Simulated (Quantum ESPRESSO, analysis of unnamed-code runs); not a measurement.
# Vibrations at H_i in LiBr (Fm-3m) from displaced atoms (Quantum ESPRESSO), part 2 of 2

Aim: the highest vibrational modes at H_i in LiBr (Fm-3m), charge 0, from forces under small displacements. Model: a cell of 54 host atoms with 1 H put in.

Quantum ESPRESSO 7.5; Quantum ESPRESSO plane-wave DFT, PBE, GBRV 1.5 PBE potentials; relaxation and finite-displacement force constants of a defect supercell.

So far: The structure; Relaxation.

### Step 3. Displaced atoms

Level of this step: Quantum ESPRESSO plane-wave DFT, PBE, GBRV 1.5 PBE potentials; single point of a defect supercell with one atom displaced (Quantum ESPRESSO).

Forces at +u and −u give one row of force constants by a central difference; the threshold is tighter, since small differences of forces are read.

5 atoms, the light atom and those nearest to it (Br16, Br28, Li33, Li35 and H55) are moved by ±0.015 Å along x, y and z, one at a time: 30 runs. The first:

pw.in reads:

```
&CONTROL
  calculation = 'scf'
  prefix = 'pwscf'
  outdir = './tmp'
  pseudo_dir = './pseudo'
  tprnfor = .true.
  disk_io = 'low'
/
&SYSTEM
  ibrav = 0
  nat = 55
  ntyp = 3
  ecutwfc = 45
  ecutrho = 360
  nbnd = 144
  occupations = 'smearing'
  smearing = 'fd'
  degauss = 0.00073499
  nspin = 2
  starting_magnetization(1) = 0.1667
  starting_magnetization(2) = 0.0714
  starting_magnetization(3) = 0.5
  tot_magnetization = 1
  nosym = .true.
/
&ELECTRONS
  conv_thr = 1d-09
  electron_maxstep = 100
  mixing_beta = 0.3
  startingpot = 'file'
  startingwfc = 'file'
/
ATOMIC_SPECIES
Li     6.9400 li_pbe_v1.4.uspp.F.UPF
Br    79.9040 br_pbe_v1.4.uspp.F.UPF
H      1.0080 h_pbe_v1.4.uspp.F.UPF
CELL_PARAMETERS angstrom
   0.0000000000    8.2641210545    8.2641210545
   8.2641210545    0.0000000000    8.2641210545
   8.2641210545    8.2641210545    0.0000000000
ATOMIC_POSITIONS crystal
Li     0.0019812345   -0.0023398180    0.0011528505
Br     0.1683400429    0.1693250613    0.1624063790
[... 9 atom lines left out ...]
Br     0.1728822604    0.5020369341    0.8286986113
[... 15 atom lines left out ...]
Br     0.5248825562    0.4735976856    0.4957173235
[... 4 atom lines left out ...]
Li     0.3336698316    0.6660010526    0.3391650761
Br     0.4983857142    0.8274587479    0.5040070980
Li     0.3366026287    0.6626611929    0.6927362776
[... 19 atom lines left out ...]
H      0.3387303802    0.6723325079    0.5222894934
K_POINTS gamma
```

Run with:

```sh
OMP_NUM_THREADS=1 mpirun -n 4 pw.x -in pw.in > pw.out
```

The program printed:

```text
[shortened: banners, details of potentials and solvers, and blank lines are left out]
[banner, memory and clock lines left out]
     gamma-point specific algorithms are used
     bravais-lattice index     =            0
     lattice parameter (alat)  =      22.0857  a.u.
     unit-cell volume          =    7617.5727 (a.u.)^3
     number of atoms/cell      =           55
     number of atomic types    =            3
     number of electrons       =       271.00 (up: 136.00, down: 135.00)
     number of Kohn-Sham states=          144
     kinetic-energy cutoff     =      45.0000  Ry
     charge density cutoff     =     360.0000  Ry
     scf convergence threshold =      1.0E-09
     mixing beta               =       0.3000
     number of iterations used =            8  plain     mixing
     Exchange-correlation=  SLA  PW   PBX  PBC
                           (   1   4   3   4   0   0   0)
     crystal axes: (cart. coord. in units of alat)
[...]
total energy              =   -1662.58628955 Ry
     estimated scf accuracy    <       0.01113357 Ry
     total magnetization       =     1.00 Bohr mag/cell
[...]
iteration # 10     ecut=    45.00 Ry     beta= 0.30
[...]
k = 0.0000 0.0000 0.0000 ( 19391 PWs)   bands (ev):
   -42.4873 -42.4519 -42.4499 -42.4484 -42.4466 -42.4386 -42.4379 -42.4368
[...]
k = 0.0000 0.0000 0.0000 ( 19391 PWs)   bands (ev):
   -42.4864 -42.4520 -42.4500 -42.4484 -42.4466 -42.4387 -42.4378 -42.4370
[...]
the spin up/dw Fermi energies are     4.8144    4.8144 ev
!    total energy              =   -1662.58705399 Ry
     estimated scf accuracy    <          9.8E-10 Ry
[...]
total magnetization       =     1.00 Bohr mag/cell
     absolute magnetization    =     1.06 Bohr mag/cell
     convergence has been achieved in  10 iterations
     Forces acting on atoms (cartesian axes, Ry/au):
     atom    1 type  1   force =     0.00009563   -0.00002660   -0.00002762
[...]
Total force =     0.001817     Total SCF correction =     0.000081
```

Force on H55 when it is itself moved (eV/Å):

| move | Fx | Fy | Fz |
| --- | --- | --- | --- |
| −x | 0.0121 | -0.0002 | 0.0027 |
| +x | -0.0169 | -0.0056 | 0.0029 |
| −y | -0.0001 | 0.0136 | 0.0027 |
| +y | -0.0055 | -0.0187 | 0.0028 |
| −z | -0.0025 | -0.0026 | 0.0036 |
| +z | -0.0023 | -0.0025 | 0.0018 |

### Step 4. The modes

The force constants among the moved atoms are symmetrised, corrected on the diagonal by the sum over all atoms, weighted by the masses and diagonalised.

Frequencies (cm⁻¹): 47, 71, 75, 78, 79, 109, 126, 136, 152, 205, 211, 218, 243, 492, 619.

The highest, neighbours within 1.3 cm⁻¹ together:

| mode (cm⁻¹) | modes | mostly on | share |
| --- | --- | --- | --- |
| 619 | 1 | H55 | 0.84 |
| 492 | 1 | H55 | 0.92 |
| 243 | 1 | Li33 | 0.99 |
| 218 | 1 | Li35 | 0.89 |
| 211 | 1 | Li35 | 0.91 |
| 205 | 1 | 2 Li atoms | 0.90 |
| 152 | 1 | Li33 | 0.65 |
| 136 | 1 | H55 | 0.64 |

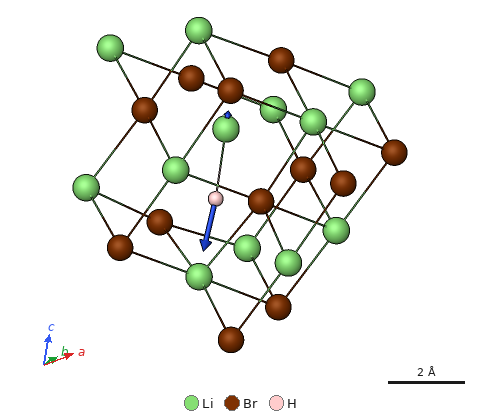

Displacements in the mode at 619 cm⁻¹; arrows are exaggerated.

With one mass changed (modes that lie mostly on that atom and can be followed):

| atom | new mass (u) | mode (cm⁻¹) | with the new mass (cm⁻¹) | old over new |
| --- | --- | --- | --- | --- |
| H55 | 2.014 | 619 | 474 | 1.306 |
| H55 | 2.014 | 492 | 363 | 1.356 |

### Step 5. Outcome

```yaml
atoms_displaced: 5
highest_modes: 619, 492, 243, 218 cm⁻¹
highest_mode_lies_on: H55, share 0.84
```

In words: The highest mode lies at 619 cm⁻¹, with a share of 0.84 on H55. In the relaxed cell the nearest neighbours of H55 are Li35 at 1.93 Å, Li33 at 2.21 Å and Br16 at 2.26 Å. Whether the electrons beyond those of H⁺ bind to the hydrogen or fill the cell's lowest conduction state wasn't tested here. A mass of 2.01 u on H55 moves the 619 cm⁻¹ mode to 474 cm⁻¹, a ratio of 1.306 against 1.414 for the atom alone on a fixed wall. The host's spectrum isn't part of this session; modes inside it are discrete here only because the other atoms are held. Limits: harmonic modes at zero temperature, one cell at the zone centre, and PBE's own bond lengths, which move frequencies by a few per cent; hydrogen in a bridge or a short hydrogen bond is strongly anharmonic, and modes on the outer displaced atoms depend on the cut.

[Logs are printed without paths, hosts, clocks, repeated set-up lines and the standing remarks that a program may print on its own settings, such as how far it seeks lower states.]

[Hosts, paths, dates, database ids (printed as entryN), source tags and the programs' standing remarks are cut or masked in the printed files.]
